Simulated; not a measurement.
# Charge state −1 of V_O-C_P in YPO4 (I4_1/amd)

One charge state (−1) of a complex in YPO4 (I4_1/amd), run in a cell of 48 host atoms with 1 site emptied and C put on another atom's site.

Program: an electronic-structure code. Level of theory: plane-wave PAW DFT, PBEsol; relaxation and single points of a defect supercell at fixed charge in a uniform background. Results are calculated unless marked as measured.

## (1) Starting point

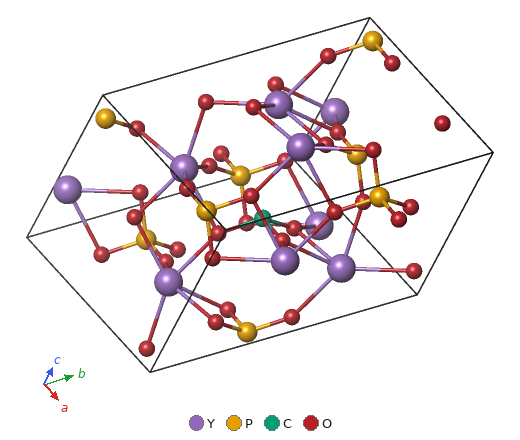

The starting structure, seen slightly off an axis (yttrium purple, phosphorus orange, carbon teal, oxygen red). Bonds to atoms that aren't drawn are left out. Some periodic images of atoms are drawn too.

The cell holds 47 atoms: 8 Y, 7 P, 1 C and 31 O. Its edges and angles: a = 9.138 Å, b = 9.138 Å, c = 9.746 Å, α = 57.8°, β = 57.8°, γ = 64.5°. It derives from YPO4 (space group I4_1/amd). Nearest the centre at fractional (0.792, 0.379, 0.208): C12 at 0.77 Å, O27 at 1.88 Å, O36 at 1.98 Å, O43 at 1.98 Å, Y7 at 2.59 Å, Y3 at 3.02 Å, O20 at 3.05 Å, O30 at 3.05 Å. The cell carries charge −1.

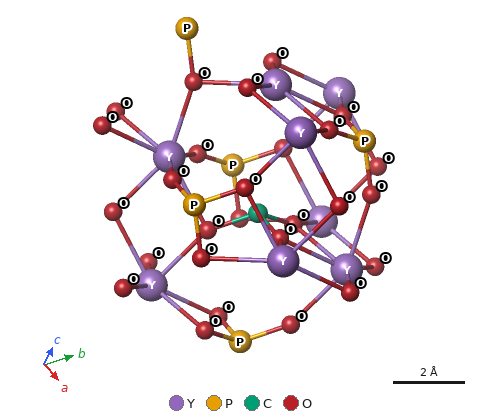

The atoms within 5 Å of the centre.

Coordinates:

```xyz
47
Lattice="0.0000 6.8917 6.0014 6.8917 0.0000 6.0014 6.8917 6.8917 0.0000" Properties=species:S:1:pos:R:3 pbc="T T T"
Y     0.0000    0.0000    0.0000
Y     3.4458    3.4458    3.0007
Y     6.8917    6.8917    6.0014
Y    10.3375   10.3375    9.0021
Y    10.3375    6.8917    4.5010
Y     6.8917    3.4458    7.5017
Y     3.4458    6.8917    4.5010
Y     6.8917   10.3375    7.5017
P     6.8917    3.4458    4.5010
P    10.3375    6.8917    7.5017
P     6.8917   10.3375    4.5010
C     3.4458    6.8917    7.5017
P     3.4458    3.4458    0.0000
P     6.8917    6.8917    3.0007
P     3.4458    3.4458    6.0014
P     6.8917    6.8917    9.0021
O     6.8917    5.6828    2.0330
O    10.3375    9.1286    5.0337
O     6.8917    5.6828    8.0343
O     3.4458    9.1286    5.0337
O    11.5464    6.8917    6.5340
O     1.2089    3.4458    3.5333
O     8.1006   10.3375    9.5347
O     5.6828    3.4458    3.5333
O     9.1286    6.8917    6.5340
O    12.5744   10.3375    9.5347
O     2.2369    6.8917    6.5340
O    10.3375    4.6547    5.0337
O     6.8917    8.1006    2.0330
O     3.4458    4.6547    5.0337
O     6.8917    8.1006    8.0343
O     9.1286    3.4458    6.9691
O     5.6828    6.8917    3.9684
O     9.1286   10.3375    6.9691
O     5.6828    6.8917    9.9698
O     3.4458    1.2089    2.4680
O     6.8917    4.6547    5.4687
O    10.3375    8.1006    8.4694
O     6.8917   11.5464    5.4687
O     6.8917    2.2369    5.4687
O     3.4458    5.6828    2.4680
O     6.8917    9.1286    5.4687
O    10.3375   12.5744    8.4694
O     8.1006    6.8917    3.9684
O     4.6547    3.4458    6.9691
O     8.1006    6.8917    9.9698
O     4.6547   10.3375    6.9691
```

The host's dielectric constants go in as inputs: (3.21, 3.21, 3.63) for the electrons alone, (8.66, 8.66, 9.87) with the ions, computed on the host (DFPT, PBEsol).

The cell's shortest repeat is 9.1 Å.

## (2) Relaxing the atoms, PBEsol

Each atom starts 0.05 Å or so off its site in a random direction: a symmetric start keeps its symmetry, and would miss off-centre moves and Jahn–Teller distortions. Forces are taken at the zone centre alone. The cell holds 1 electron more than the neutral one, with a uniform background that keeps it neutral on the whole.

Contents of qm1.relax/input.yaml:

```yaml
crystal:
  lattice:
    - [0.0, 6.89167327, 6.00136869]
    - [6.89167327, 0.0, 6.00136869]
    - [6.89167327, 6.89167327, 0.0]
  atoms:
    - { symbol: "Y", position: [0.0, 0.0, 0.0] }
    - { symbol: "Y", position: [0.25, 0.25, 0.25] }
    - { symbol: "Y", position: [0.5, 0.5, 0.5] }
    - { symbol: "Y", position: [0.75, 0.75, 0.75] }
    - { symbol: "Y", position: [0.125, 0.625, 0.875] }
    - { symbol: "Y", position: [0.375, 0.875, 0.125] }
    - { symbol: "Y", position: [0.625, 0.125, 0.375] }
    - { symbol: "Y", position: [0.875, 0.375, 0.625] }
    - { symbol: P, position: [0.125, 0.625, 0.375] }
    - { symbol: P, position: [0.375, 0.875, 0.625] }
    - { symbol: P, position: [0.625, 0.125, 0.875] }
    - { symbol: P, position: [0.875, 0.375, 0.125] }
    - { symbol: P, position: [0.0, 0.0, 0.5] }
    - { symbol: P, position: [0.25, 0.25, 0.75] }
    - { symbol: P, position: [0.5, 0.5, 0.0] }
    - { symbol: P, position: [0.75, 0.75, 0.25] }
    - { symbol: O, position: [0.0816684, 0.25708385, 0.74291615] }
    - { symbol: O, position: [0.3316684, 0.50708385, 0.99291615] }
    - { symbol: O, position: [0.5816684, 0.75708385, 0.24291615] }
    - { symbol: O, position: [0.8316684, 0.00708385, 0.49291615] }
    - { symbol: O, position: [0.2066684, 0.88208385, 0.7933316] }
    - { symbol: O, position: [0.4566684, 0.13208385, 0.0433316] }
    - { symbol: O, position: [0.7066684, 0.38208385, 0.2933316] }
    - { symbol: O, position: [0.9566684, 0.63208385, 0.5433316] }
    - { symbol: O, position: [0.13208385, 0.4566684, 0.36791615] }
    - { symbol: O, position: [0.38208385, 0.7066684, 0.61791615] }
    - { symbol: O, position: [0.63208385, 0.9566684, 0.86791615] }
    - { symbol: O, position: [0.88208385, 0.2066684, 0.11791615] }
    - { symbol: O, position: [0.00708385, 0.8316684, 0.6683316] }
    - { symbol: O, position: [0.25708385, 0.0816684, 0.9183316] }
    - { symbol: O, position: [0.50708385, 0.3316684, 0.1683316] }
    - { symbol: O, position: [0.75708385, 0.5816684, 0.4183316] }
    - { symbol: O, position: [0.1683316, 0.99291615, 0.3316684] }
    - { symbol: O, position: [0.4183316, 0.24291615, 0.5816684] }
    - { symbol: O, position: [0.6683316, 0.49291615, 0.8316684] }
    - { symbol: O, position: [0.9183316, 0.74291615, 0.0816684] }
    - { symbol: O, position: [0.0433316, 0.36791615, 0.13208385] }
    - { symbol: O, position: [0.2933316, 0.61791615, 0.38208385] }
    - { symbol: O, position: [0.5433316, 0.86791615, 0.63208385] }
    - { symbol: O, position: [0.7933316, 0.11791615, 0.88208385] }
    - { symbol: O, position: [0.11791615, 0.7933316, 0.2066684] }
    - { symbol: O, position: [0.36791615, 0.0433316, 0.4566684] }
    - { symbol: O, position: [0.61791615, 0.2933316, 0.7066684] }
    - { symbol: O, position: [0.86791615, 0.5433316, 0.9566684] }
    - { symbol: O, position: [0.24291615, 0.4183316, 0.75708385] }
    - { symbol: O, position: [0.49291615, 0.6683316, 0.00708385] }
    - { symbol: O, position: [0.74291615, 0.9183316, 0.25708385] }
    - { symbol: O, position: [0.99291615, 0.1683316, 0.50708385] }
  supercell: [1, 1, 1]
  defects: [{ vacancy: 22 }, { substitution: { at: 11, symbol: C } }]
total_charge: -1
basis:
  ecutwfc: 420
  xc_grid: 2
hamiltonian:
  xc: pbesol
kpoints:
  mp_grid: { grid: [1, 1, 1] }
scf:
  occupations: { method: fixed }
  max_iter: 60
output:
  forces: true
  charged_corrections:
    epsilon: [3.21, 3.21, 3.63]
    static_epsilon: [8.66, 8.66, 9.87]
    defect_position: [0.791602, 0.378926, 0.208398]
relax:
  f_tol: 0.02
  max_steps: 80
  random_displacement: { amplitude: 0.05, seed: 9403 }
checkpoint:
  write: "../qm1.relax.run"
  compress: false
  write_wavefunctions: true
  write_every: 100000
```

On the command line:

```sh
$ dft run input.yaml --threads 2 --pin off --max-ram 3768MiB --backend cpu --events-out ev --progress --plain --runs-dir out
```

Numbers of over 12 decimals in the logs are rounded to 6 here.

Output:

```text
[... repeated set-up lines and file paths are left out, and long positions are rounded to six places ...]
Engine: dft, aarch64-unknown-linux-gnu
Pseudopotentials: kind: paw
Pseudopotential: Y, paw, valence charge 11, recommended cutoff 420 eV (normal), Y.paw
Pseudopotential: P, paw, valence charge 5, recommended cutoff 420 eV (normal), P.paw
Pseudopotential: C, paw, valence charge 4, recommended cutoff 420 eV (normal), C.paw
Pseudopotential: O, paw, valence charge 6, recommended cutoff 420 eV (normal), O.paw
Functional definition: PBEsol
  exchange = pbesol_x
  correlation = pbesol_c
Crystal: 47 atoms, lattice volume = 570.072 Å³
Basis set: ecut = 420 eV, 11153 PW (Γ), exchange–correlation on 128×128×144 points (8 copies of the dense FFT grid, shifted against one another)
Bands: 204, of which v1, the nominal top of the filled ones, is band 157 counted from 1 (156 counted from 0)
Symmetry: 1 space group operations
k-points: 1
Non-local potential: Y, projectors of the file, l = 0: 3, l = 1: 2, l = 2: 2, l = 3: 1
Non-local potential: P, projectors of the file, l = 0: 2, l = 1: 2, l = 2: 2
Non-local potential: C, projectors of the file, l = 0: 2, l = 1: 2, l = 2: 1
Non-local potential: O, projectors of the file, l = 0: 2, l = 1: 2, l = 2: 1
PAW form: soft (Blöchl's): semilocal exchange-correlation on the pseudo side does not see the compensation charge
PAW frozen core: Y, regenerated for the run's functional, and the local potential with it (the file was generated under x = pbe(κ = 0.804, μ = 0.219515), c = pbe(β = 0.066725))
PAW frozen core: P, regenerated for the run's functional, and the local potential with it (the file was generated under x = pbe(κ = 0.804, μ = 0.219515), c = pbe(β = 0.066725))
PAW frozen core: C, regenerated for the run's functional, and the local potential with it (the file was generated under x = pbe(κ = 0.804, μ = 0.219515), c = pbe(β = 0.066725))
PAW frozen core: O, regenerated for the run's functional, and the local potential with it (the file was generated under x = pbe(κ = 0.804, μ = 0.219515), c = pbe(β = 0.066725))
PAW one-centre angular grid: Y, 590 points (default); XC on 64 Gauss nodes
PAW one-centre angular grid: P, 110 points (default); XC on 64 Gauss nodes
PAW one-centre angular grid: C, 110 points (default); XC on 64 Gauss nodes
PAW one-centre angular grid: O, 110 points (default); XC on 64 Gauss nodes
Initial density: superposition of atomic densities (neutral atoms scaled as one to the charged cell's electrons: chi_scale 0, normalization atom), corrected by the library's trained network
Initial wavefunctions: pseudopotential atomic-orbital guess
Functional: x = pbesol(κ = 0.804, μ = 0.123457), c = pbesol(β = 0.046)
SCF iter   1: F=—  HF=-53224.021008 eV  |F-HF|=—  |Δ(HF+E_count)|=         —  Δρ=2.40e-2  dr2=4.01e0  ethr=1.77e-3  ⟨swp⟩=6.0  Hψ=793  notcnv=0  defer=45
preconditioner: auto → Resta (q_TF=auto, 2.470 Å⁻¹)  ε∞=3.7  [insulator: Δε(μ)=3.101 eV  Ē_g=16.301 eV  n_scr=152 (ndim 8)  ℏωp=26.8 eV  f_vac=0.038  ε∞_Penn≈3.7]
SCF iter   2: F=—  HF=-53222.970306 eV  |F-HF|=—  |Δ(HF+E_count)|=    1.05e0  Δρ=6.72e-3  dr2=4.57e-1  ethr=1.28e-3  ⟨swp⟩=3.0  Hψ=310  notcnv=0  defer=45
SCF iter   3: F=—  HF=-53222.868147 eV  |F-HF|=—  |Δ(HF+E_count)|=   1.02e-1  Δρ=3.42e-3  dr2=1.63e-1  ethr=1.46e-4  ⟨swp⟩=4.0  Hψ=218  notcnv=0  defer=45
SCF iter   4: F=—  HF=-53222.817998 eV  |F-HF|=—  |Δ(HF+E_count)|=   5.01e-2  Δρ=1.27e-3  dr2=9.49e-3  ethr=5.20e-5  ⟨swp⟩=4.0  Hψ=313  notcnv=0  defer=45
SCF iter   5: F=—  HF=-53222.818763 eV  |F-HF|=—  |Δ(HF+E_count)|=   7.65e-4  Δρ=8.24e-4  dr2=3.39e-3  ethr=3.02e-6  ⟨swp⟩=3.0  Hψ=319  notcnv=0  defer=45
SCF iter   6: F=—  HF=-53222.818407 eV  |F-HF|=—  |Δ(HF+E_count)|=   3.56e-4  Δρ=1.94e-4  dr2=2.88e-4  ethr=1.08e-6  ⟨swp⟩=2.0  Hψ=262  notcnv=0  defer=45
SCF iter   7: F=—  HF=-53222.818456 eV  |F-HF|=—  |Δ(HF+E_count)|=   4.88e-5  Δρ=9.36e-5  dr2=4.60e-5  ethr=9.17e-8  ⟨swp⟩=3.0  Hψ=306  notcnv=0  defer=45
SCF iter   8: F=-53222.818470 eV  HF=-53222.818468 eV  |F-HF|=2.24e-6  |Δ(HF+E_count)|=   1.15e-5  Δρ=2.53e-5  dr2=4.09e-6  ethr=3.18e-9  ⟨swp⟩=6.0  Hψ=671  notcnv=0
SCF 1 converged in 8 iterations: F = -53222.818470 eV  dr2 = 4.09e-6
  greatest PAW one-centre occupation: 0.993 electrons in one spin orbital (limit 2), on the Y atom at site 7 (counted from 0), in its partial waves of l = 0
relax step   1: F+E_penalty+E_count = -53222.81846976 eV  Δ(F+E_penalty+E_count) = +0.000e0 eV  max|allowed force component| = 4.860e0 eV/Å  Δτ_max = 0.0000 Å  (8 SCF iters, dr2 threshold 1.00e-5 eV, accepted)
[... the SCF cycles and remarks between the steps are left out from here to the last step ...]
relax step   2: F+E_penalty+E_count = -53224.48347937 eV  Δ(F+E_penalty+E_count) = -1.665e0 eV  max|allowed force component| = 3.161e0 eV/Å  Δτ_max = 0.1923 Å  (7 SCF iters, dr2 threshold 1.00e-4 eV, accepted)
relax step   3: F+E_penalty+E_count = -53225.19227523 eV  Δ(F+E_penalty+E_count) = -7.088e-1 eV  max|allowed force component| = 1.279e0 eV/Å  Δτ_max = 0.2000 Å  (6 SCF iters, dr2 threshold 1.00e-4 eV, accepted)
relax step   4: F+E_penalty+E_count = -53225.19182359 eV  Δ(F+E_penalty+E_count) = +4.516e-4 eV  max|allowed force component| = 9.665e-1 eV/Å  Δτ_max = 0.1173 Å  (6 SCF iters, dr2 threshold 1.00e-4 eV, rejected (line search))
relax step   5: F+E_penalty+E_count = -53225.32657840 eV  Δ(F+E_penalty+E_count) = -1.343e-1 eV  max|allowed force component| = 8.035e-2 eV/Å  Δτ_max = 0.0574 Å  (8 SCF iters, accepted)
relax step   6: F+E_penalty+E_count = -53225.33022943 eV  Δ(F+E_penalty+E_count) = -3.651e-3 eV  max|allowed force component| = 3.292e-2 eV/Å  Δτ_max = 0.0141 Å  (6 SCF iters, dr2 threshold 4.03e-7 eV, accepted)
SCF iter   1: F=—  HF=-53225.329211 eV  |F-HF|=—  |Δ(HF+E_count)|=         —  Δρ=2.21e-4  dr2=1.91e-4  ethr=3.45e-7  ⟨swp⟩=5.0  Hψ=463  notcnv=0  defer=45
SCF iter   2: F=—  HF=-53225.329166 eV  |F-HF|=—  |Δ(HF+E_count)|=   4.59e-5  Δρ=1.11e-4  dr2=3.98e-5  ethr=6.09e-8  ⟨swp⟩=2.0  Hψ=299  notcnv=0  defer=45
SCF iter   3: F=—  HF=-53225.330364 eV  |F-HF|=—  |Δ(HF+E_count)|=   1.20e-3  Δρ=4.24e-5  dr2=8.98e-6  ethr=1.27e-8  ⟨swp⟩=2.0  Hψ=311  notcnv=0  defer=45
SCF iter   4: F=—  HF=-53225.330362 eV  |F-HF|=—  |Δ(HF+E_count)|=   1.80e-6  Δρ=9.29e-6  dr2=3.92e-7  ethr=2.86e-9  ⟨swp⟩=3.0  Hψ=284  notcnv=0  defer=45
SCF iter   5: F=-53225.330362 eV  HF=-53225.330362 eV  |F-HF|=3.03e-8  |Δ(HF+E_count)|=   2.68e-8  Δρ=4.14e-6  dr2=7.55e-8  ethr=3.18e-11  ⟨swp⟩=5.0  Hψ=674  notcnv=0
SCF 7 converged in 5 iterations: F = -53225.330362 eV  dr2 = 7.55e-8
relax step   7: F+E_penalty+E_count = -53225.33036244 eV  Δ(F+E_penalty+E_count) = -1.330e-4 eV  max|allowed force component| = 8.434e-3 eV/Å  Δτ_max = 0.0025 Å  (5 SCF iters, accepted)
NSCF: frozen V_eff on 1 k-points
the band table was solved once a step of the walk had ended and its energy, with any forces and stress, was formed, with the checks that follow a solve (1044 applications of the Hamiltonian). They found nothing against the state; [...]
SCF converged after 5 iterations
Free energy (F): -53225.330362 eV
Harris-Foulkes:  -53225.330362 eV  (|F-HF|=3.03e-8)
Internal energy: -53225.330362 eV  (E = F + TS)
E sigma→0 (E₀):  -53225.330362 eV
Fermi energy:    9.569698 eV
--- Per-component energies (eV) ---
  E_band       = -1263.462795
  E_kinetic    = 8575.627652
  E_local      = -17006.966225  (includes V_loc(G=0)·N_el)
  E_nonlocal   = 2148.082237
  E_hartree    = 5830.095935
  E_xc         = -4147.828910
  E_vxc        = -5021.102000  (∫ρ·V_xc dr)
  E_paw        = -30896.911508  (= ΣΔE_a)
  E_vpaw       = -1619.376847  (= ΣTr[D̂ρ^β])
  E_aug_tail   = 0.077915  (compensation charges beyond the density's cutoff)
  E_ewald      = -17730.135340
  E_core_change = 2.627880  (= ΣΔE_core)
  E_smearing   = -0.000000  (= −TS)
  E_closure    = 0.000000  (closes the sum)
  E_deformation_potential = -16.035314  (in the stress; not in F)
  Σ components = -53225.330362   (vs F -53225.330362, Δ=0.00e0)
--- Forces (eV/Å), atoms counted from 1 ---
  atom   1  Y      0.00007305    -0.00003111     0.00134096
  atom   2  Y      0.00044427     0.00306222     0.00198692
  atom   3  Y      0.00080403    -0.00007125    -0.00011669
  [... 3 atoms left out ...]
  atom   7  Y      0.00369378    -0.00007515    -0.00312894
  [... 4 atoms left out ...]
  atom  12  C     -0.00137183    -0.00020784    -0.00536636
  [... 6 atoms left out ...]
  atom  19  O     -0.00030873     0.00059291     0.00111347
  atom  20  O     -0.00023189    -0.00291789     0.00262675
  [... 6 atoms left out ...]
  atom  27  O     -0.00203005    -0.00049083    -0.00387025
  [... 2 atoms left out ...]
  atom  30  O     -0.00029548     0.00264588     0.00220789
  atom  31  O     -0.00014782    -0.00026441     0.00110113
  [... 4 atoms left out ...]
  atom  36  O      0.00131057    -0.00489036    -0.00016315
  [... 6 atoms left out ...]
  atom  43  O      0.00017723     0.00436638    -0.00040427
  [... 4 atoms left out ...]
  max |Σ_I F_I| component: 9.09e-5 eV/Å
--- Charged-cell corrections in eV (Makov–Payne, q = -1.000 e, ε = [8.660, 8.660, 9.870]) ---
  F (periodic)     = -53225.330362  (uncorrected; the corrections below are reported, never added to it)
  E_corr1          = +0.277225  (monopole, q²α_M/2ε̄L, of the cell on which ε is isotropic)
  F Makov-Payne    = -53225.053138  (F + E_corr1; no measured alignment; for a localised charge, not one spread in a band: unchecked)
  no potential alignment in this run, which stands beside a crystal: run the host's input off dft write-host-input, and read the two finished runs by dft place-levels (neither reads a slab, a wire or a sheet, whose cell leaves a vacuum)
--- Band table (eV) ---
  k-point 0: bands = ["-33.5722", "-33.5705", "-33.5265", "-33.3752", [... 196 left out ...] "15.8102", "15.8379", "16.0103", "16.0398"]
--- Relaxed structure (7 steps of the walk, 6 accepted, 0 SCFs on fresh bases) ---
  F+E_penalty+E_count = -53225.33036244 eV   max|allowed force component| = 8.434e-3 eV/Å
  atoms:
    - { symbol: Y, position: [-0.000552, 0.009094, 0.000696] }
    - { symbol: Y, position: [0.236981, 0.251958, 0.246650] }
    - { symbol: Y, position: [0.498338, 0.504858, 0.501803] }
    [... 3 atoms left out ...]
    - { symbol: Y, position: [0.639012, 0.136602, 0.361141] }
    [... 4 atoms left out ...]
    - { symbol: C, position: [0.872407, 0.369837, 0.127763] }
    [... 6 atoms left out ...]
    - { symbol: O, position: [0.581932, 0.756012, 0.243179] }
    - { symbol: O, position: [0.830295, 0.003050, 0.498344] }
    [... 6 atoms left out ...]
    - { symbol: O, position: [0.884483, 0.216851, 0.115678] }
    [... 2 atoms left out ...]
    - { symbol: O, position: [0.501813, 0.331553, 0.169855] }
    - { symbol: O, position: [0.756964, 0.580977, 0.418210] }
    [... 4 atoms left out ...]
    - { symbol: O, position: [0.031567, 0.360211, 0.133340] }
    [... 6 atoms left out ...]
    - { symbol: O, position: [0.866800, 0.524972, 0.968624] }
    [... 4 atoms left out ...]
```

Elapsed: 35 s, on 2 threads of Arm Neoverse V2, shared host; peak memory 0.76 GiB.

Relaxation path:

```
step  energy less that of the first step (eV)  largest force component (eV/Å)
   1                                   0.0000                          4.8600
   2                                  -1.6650                          3.1611
   3                                  -2.3738                          1.2791
   4                                  -2.3734                          0.9665
   5                                  -2.5081                          0.0803
   6                                  -2.5118                          0.0329
   7                                  -2.5119                          0.0084
```

Relaxation step 4 was tried and not accepted.

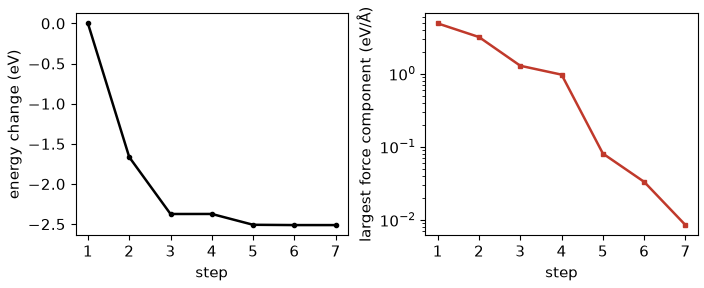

Energy and largest force along the relaxation.

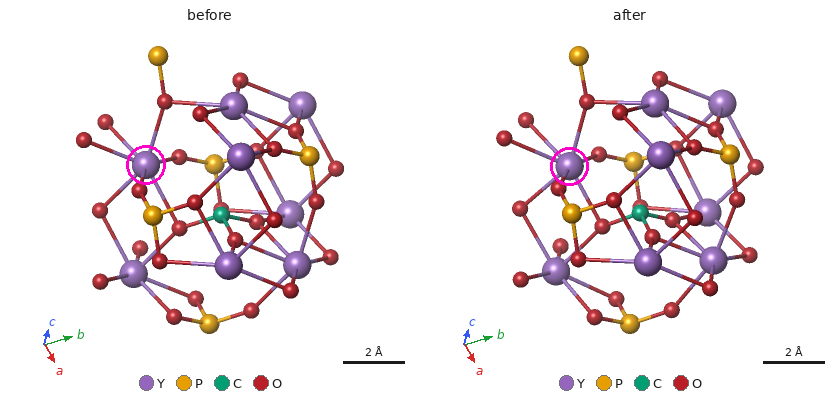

Before and after: the atoms that start within 5 Å of the centre. Y7, which moves most, is ringed if it is among them.

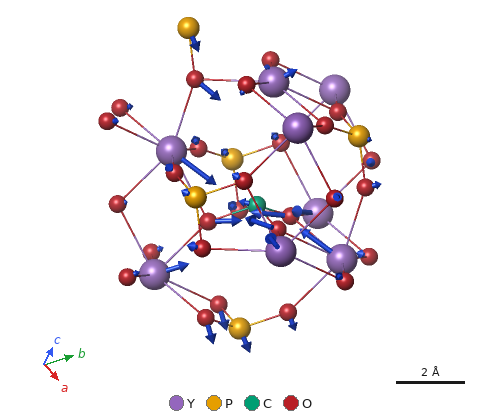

Displacements in the relaxation from the typed sites near the centre, exaggerated, the mean shift taken out; the longest in the cell stands for 0.16 Å.

The atoms that moved most (Å, from the sites as typed, ahead of the random displacement, the mean shift of all atoms taken out):

```
atom      dx      dy      dz  length
  Y7  -0.013   0.000   0.162   0.162
  Y5   0.009   0.000  -0.148   0.148
 O43  -0.041   0.074  -0.109   0.138
 O36  -0.042  -0.073  -0.109   0.138
  Y4  -0.007   0.114  -0.059   0.128
  Y2  -0.007  -0.114  -0.059   0.128
 O27   0.057   0.000   0.083   0.101
 O33  -0.013   0.000   0.097   0.098
```

The largest force component ends at 0.0084 eV/Å, within the tolerance of 0.02 eV/Å. The energy fell by 2.51 eV, counted from the randomly displaced start.

The atoms nearest to the centre after the run:

```
atom  distance (Å)
 C12         0.753
 O27         1.804
 O43         1.862
 O36         1.863
  Y7         2.449
  Y3         3.059
 O30         3.093
 O20         3.094
```

(Part 1 of 2 ends here.)

[Logs are printed without paths, hosts, clocks, repeated set-up lines and the standing remarks that a program may print on its own settings, such as how far it seeks lower states.]

[Hosts, paths, dates, database ids (printed as entryN), source tags and the programs' standing remarks are cut or masked in the printed files.]

[A defect's name tells the site on which it was built; relaxed atoms can leave that site.]

[For some hosts the program warned that the k-mesh of the response run may be too coarse for force constants and the static dielectric constant; such warnings are not shown here.]
